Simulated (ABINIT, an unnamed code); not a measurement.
# RbBr (Pm-3m): the gap against temperature, part 3 of 5

Aim: how phonons shift the band gap of RbBr (Pm-3m), at zero temperature and above.

ABINIT 10.8.3; DFT LDA, scalar-relativistic, plane waves, PseudoDojo norm-conserving pseudopotentials.

So far, highest frequency (cm⁻¹): step 7 (interpolated phonon bands) 130. The relaxed cell has a = 3.968 Å (conventional setting).

**9. Zone-centre analysis**

anaddb reads the merged derivatives, imposes the acoustic sum rule and charge neutrality, and adds the LO-TO term along chosen directions.

Contents of anaddb.abi:

```
ddb_filepath "gamma_DDB"
output_file "anaddb.abo"
outdata_prefix "anaddb"
asr 1
chneut 1
enunit 2
eivec 1
nph1l 1
qph1l 0.0 0.0 0.0 1.0
dieflag 1
nph2l 3
qph2l 
    1.0 0.0 0.0 0.0
    0.0 0.0 1.0 0.0
    1.0 1.0 1.0 0.0
```

Contents of mrgddb.in:

```
gamma_DDB
merged
2
dfpt_gammao_DS2_DDB
gso_DDB
```

Started as:

```console
> mrgddb < mrgddb.in > mrgddb.log
> OMP_NUM_THREADS=1 anaddb anaddb.abi > anaddb.log
```

Numbers of over 12 decimals in the logs are rounded to 6 here.

anaddb.abo, the main output file:

```text
[banners, grids, parts of the stress and lines that vanish by symmetry left out]
-outvars_anaddb: echo values of input variables ----------------------

 Flags :
[...]
Dielectric Tensor and Effective Charges
[...]
Effective charge tensors after
[...]
Phonon wavevector (reduced coordinates) :  0.00000  0.00000  0.00000
 Phonon energies in Hartree :
[...]
Phonon energies in meV     :
-  0.000000E+00  0.000000E+00  0.000000E+00  1.095157E+01  1.095157E+01
-  1.095157E+01
 Phonon frequencies in cm-1    :
-  0.000000E+00  0.000000E+00  0.000000E+00  8.833039E+01  8.833039E+01
-  8.833039E+01
 Phonon frequencies in Thz     :
-  0.000000E+00  0.000000E+00  0.000000E+00  2.648079E+00  2.648079E+00
-  2.648079E+00
 Phonon energies in Kelvin  :
-  0.000000E+00  0.000000E+00  0.000000E+00  1.270877E+02  1.270877E+02
-  1.270877E+02
[...]
-  1  0.00000000E+00  0.00000000E+00  1.82133229E-03
-     0.00000000E+00  0.00000000E+00  0.00000000E+00
-  2  0.00000000E+00  0.00000000E+00  1.82133260E-03
-     0.00000000E+00  0.00000000E+00  0.00000000E+00
[...]
-  1  0.00000000E+00  1.82133229E-03  0.00000000E+00
-     0.00000000E+00  0.00000000E+00  0.00000000E+00
-  2  0.00000000E+00  1.82133260E-03  0.00000000E+00
-     0.00000000E+00  0.00000000E+00  0.00000000E+00
[...]
-  1  1.82133229E-03  0.00000000E+00  0.00000000E+00
-     0.00000000E+00  0.00000000E+00  0.00000000E+00
-  2  1.82133260E-03  0.00000000E+00  0.00000000E+00
-     0.00000000E+00  0.00000000E+00  0.00000000E+00
[...]
-  1  0.00000000E+00  0.00000000E+00  1.76105232E-03
-     0.00000000E+00  0.00000000E+00  0.00000000E+00
-  2  0.00000000E+00  0.00000000E+00 -1.88367593E-03
-     0.00000000E+00  0.00000000E+00  0.00000000E+00
[...]
-  1  0.00000000E+00  1.76105232E-03  0.00000000E+00
-     0.00000000E+00  0.00000000E+00  0.00000000E+00
-  2  0.00000000E+00 -1.88367593E-03  0.00000000E+00
-     0.00000000E+00  0.00000000E+00  0.00000000E+00
[...]
-  1  1.76105232E-03  0.00000000E+00  0.00000000E+00
-     0.00000000E+00  0.00000000E+00  0.00000000E+00
-  2 -1.88367593E-03  0.00000000E+00  0.00000000E+00
-     0.00000000E+00  0.00000000E+00  0.00000000E+00
[...]
-     1          0.000000     0.000000    -0.000000     0.000000
-     2          0.000000    -0.000000    -0.000000     0.000000
-     3         -0.000000    -0.000000     0.000000     0.000000
-     4          0.000000     0.000000     1.741226     1.741226
-     5          0.000000     1.741226    -0.000000     1.741226
-     6          1.741226    -0.000000    -0.000000     1.741226
[...]
-   1     Real    0.0000E+00  0.0000E+00  0.0000E+00  0.0000E+00  0.0000E+00  0.0000E+00  0.0000E+00
[...]
-   2     Real    0.0000E+00  0.0000E+00  0.0000E+00  0.0000E+00  0.0000E+00  0.0000E+00  0.0000E+00
[...]
-   3     Real    0.0000E+00  0.0000E+00  0.0000E+00  0.0000E+00  0.0000E+00  0.0000E+00  0.0000E+00
[...]
-   4     Real    0.0000E+00  0.0000E+00  2.0161E-05  0.0000E+00  0.0000E+00  0.0000E+00  2.0161E-05
[...]
-   5     Real    0.0000E+00  2.0161E-05  0.0000E+00  0.0000E+00  0.0000E+00  0.0000E+00  2.0161E-05
[...]
-   6     Real    2.0161E-05  0.0000E+00  0.0000E+00  0.0000E+00  0.0000E+00  0.0000E+00  2.0161E-05
[...]
Phonon at Gamma, with non-analyticity in the
[...]
Phonon energies in Hartree :
[...]
Phonon energies in meV     :
-  0.000000E+00  0.000000E+00  0.000000E+00  1.095157E+01  1.095157E+01
-  1.612676E+01
 Phonon frequencies in cm-1    :
-  0.000000E+00  0.000000E+00  0.000000E+00  8.833039E+01  8.833039E+01
-  1.300711E+02
 Phonon frequencies in Thz     :
-  0.000000E+00  0.000000E+00  0.000000E+00  2.648079E+00  2.648079E+00
-  3.899434E+00
 Phonon energies in Kelvin  :
-  0.000000E+00  0.000000E+00  0.000000E+00  1.270877E+02  1.270877E+02
-  1.871433E+02
[...]
-  1  0.00000000E+00  0.00000000E+00  1.82133229E-03
-     0.00000000E+00  0.00000000E+00  0.00000000E+00
-  2  0.00000000E+00  0.00000000E+00  1.82133260E-03
-     0.00000000E+00  0.00000000E+00  0.00000000E+00
[...]
Phonon at Gamma, with non-analyticity in the
[...]
Phonon energies in Hartree :
[...]
Phonon energies in meV     :
-  0.000000E+00  0.000000E+00  0.000000E+00  1.095157E+01  1.095157E+01
-  1.612676E+01
 Phonon frequencies in cm-1    :
-  0.000000E+00  0.000000E+00  0.000000E+00  8.833039E+01  8.833039E+01
-  1.300711E+02
 Phonon frequencies in Thz     :
-  0.000000E+00  0.000000E+00  0.000000E+00  2.648079E+00  2.648079E+00
-  3.899434E+00
 Phonon energies in Kelvin  :
-  0.000000E+00  0.000000E+00  0.000000E+00  1.270877E+02  1.270877E+02
-  1.871433E+02
[...]
Phonon at Gamma, with non-analyticity in the
[...]
Phonon energies in Hartree :
[...]
Phonon energies in meV     :
-  0.000000E+00  0.000000E+00  0.000000E+00  1.095157E+01  1.095157E+01
-  1.612676E+01
 Phonon frequencies in cm-1    :
-  0.000000E+00  0.000000E+00  0.000000E+00  8.833039E+01  8.833039E+01
-  1.300711E+02
 Phonon frequencies in Thz     :
-  0.000000E+00  0.000000E+00  0.000000E+00  2.648079E+00  2.648079E+00
-  3.899434E+00
 Phonon energies in Kelvin  :
-  0.000000E+00  0.000000E+00  0.000000E+00  1.270877E+02  1.270877E+02
-  1.871433E+02
[...]
-  1  0.00000000E+00 -1.82133230E-03  0.00000000E+00
-     0.00000000E+00  0.00000000E+00  0.00000000E+00
-  2  0.00000000E+00 -1.82133256E-03  0.00000000E+00
-     0.00000000E+00  0.00000000E+00  0.00000000E+00
[...]
-  1  1.82133231E-03  0.00000000E+00  0.00000000E+00
-     0.00000000E+00  0.00000000E+00  0.00000000E+00
-  2  1.82133257E-03  0.00000000E+00  0.00000000E+00
-     0.00000000E+00  0.00000000E+00  0.00000000E+00
[...]
-  1  1.85023993E-04  1.14238768E-03 -1.32741168E-03
-     0.00000000E+00  0.00000000E+00  0.00000000E+00
-  2 -1.97907376E-04 -1.22193314E-03  1.41984052E-03
-     0.00000000E+00  0.00000000E+00  0.00000000E+00
[...]
-  1  1.42593933E-03 -8.73205142E-04 -5.52734185E-04
-     0.00000000E+00  0.00000000E+00  0.00000000E+00
-  2 -1.52522873E-03  9.34007181E-04  5.91221551E-04
-     0.00000000E+00  0.00000000E+00  0.00000000E+00
[...]
Direction                     Dielectric constant
[...]
0.00000   0.00000   1.00000      6.88427035
   1.00000   1.00000   1.00000      6.88427035
-
```

This step gave:

- mean static dielectric constant: 6.884
- highest mode moved by the LO-TO term: 130.1 cm⁻¹

No LO-TO term; unit eigenvectors of the mass-weighted matrix, from anaddb's displacements. The modes at Γ (shares of kinetic energy by element, %):

```
mode  frequency (cm⁻¹)  symmetry  Rb %  Br %
   1               0.0  acoustic    52    48
   2               0.0  acoustic    52    48
   3               0.0  acoustic    52    48
   4              88.3       T1u    48    52
   5              88.3       T1u    48    52
   6              88.3       T1u    48    52
```

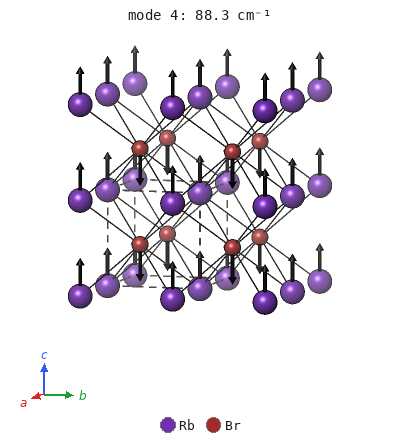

Displacement patterns of mode 4 at Γ; arrows are exaggerated. 2×2×2 cells are drawn. Some periodic images of atoms are drawn too.

Trace of the oscillator strength, degenerate modes summed. Infrared lines, with heights relative to the strongest:

```
position (cm⁻¹)  lines merged  IR intensity, relative
             88             3                     100
```

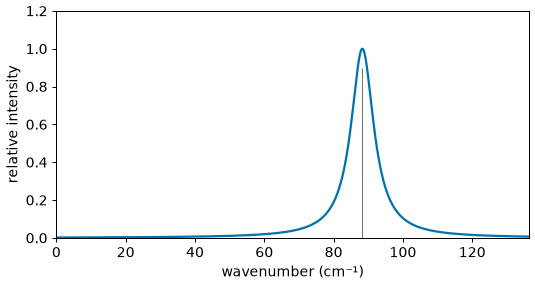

The infrared spectrum, broadened with Lorentzians of width 8 cm⁻¹; bars mark the lines.

Static dielectric tensor (ions relaxed, fixed cell):

```
6.88 0.00 0.00
0.00 6.88 0.00
0.00 0.00 6.88
```

**10. Levels on a dense mesh**

The self-energy needs states at k+q for every q of the fine mesh, and a few empty bands; the higher ones come from a Sternheimer equation.

Contents of nscf.abi:

```
# bands on a dense mesh
iscf -2
getden_filepath "gso_DEN"
tolwfr 1.0d-16
nbdbuf 2
prtwf 1

# basis, mesh and filling
ecut 18.0
ngkpt 12 12 12
nshiftk 1
shiftk 0.0 0.0 0.0
istwfk *1
occopt 1
nband 16
nstep 100
diemac 9.0
prtebands 0
prtgsr 0
useylm 1

# cell and atoms
acell 7.498645358 7.498645358 7.498645358
rprim 
    1.0 0.0 0.0
    0.0 1.0 0.0
    0.0 0.0 1.0
ntypat 2
znucl 37 35
natom 2
typat 1 2
xred 
    0.0 0.0 0.0
    0.5 0.5 0.5
pp_dirpath "./pseudo"
pseudos "Rb.upf, Br.upf"
```

Started as:

```console
> OMP_NUM_THREADS=1 mpirun -n 2 abinit nscf.abi > nscf.log
```

nscf.abo, the main output file:

```text
[banners, grids, parts of the stress and lines that vanish by symmetry left out]
- input  file    -> nscf.abi
- output file    -> nscf.abo
- root for input  files -> nscfi
[...]
Symmetries : space group Pm -3 m (#221); Bravais cP (primitive cubic)
[...]
mpw =        1568          nfft =       27000          nkpt =          84
[...]
== DATASET  1 ==================================================================
[...]
cutoff_energies: {ecut:  18.0, pawecutdg:  -1.0, }
[...]
-outvars: echo values of variables after computation
            acell      7.4986453580E+00  7.4986453580E+00  7.4986453580E+00 Bohr
================================================================================
```

(Continued in part 4 of 5.)

[Host names and launcher messages were left out of these logs when they were recorded.]

[Logs are printed without paths, hosts, clocks, repeated set-up lines and the standing remarks that a program may print on its own settings, such as how far it seeks lower states.]

[Hosts, paths, dates, database ids (printed as entryN), source tags and the programs' standing remarks are cut or masked in the printed files.]
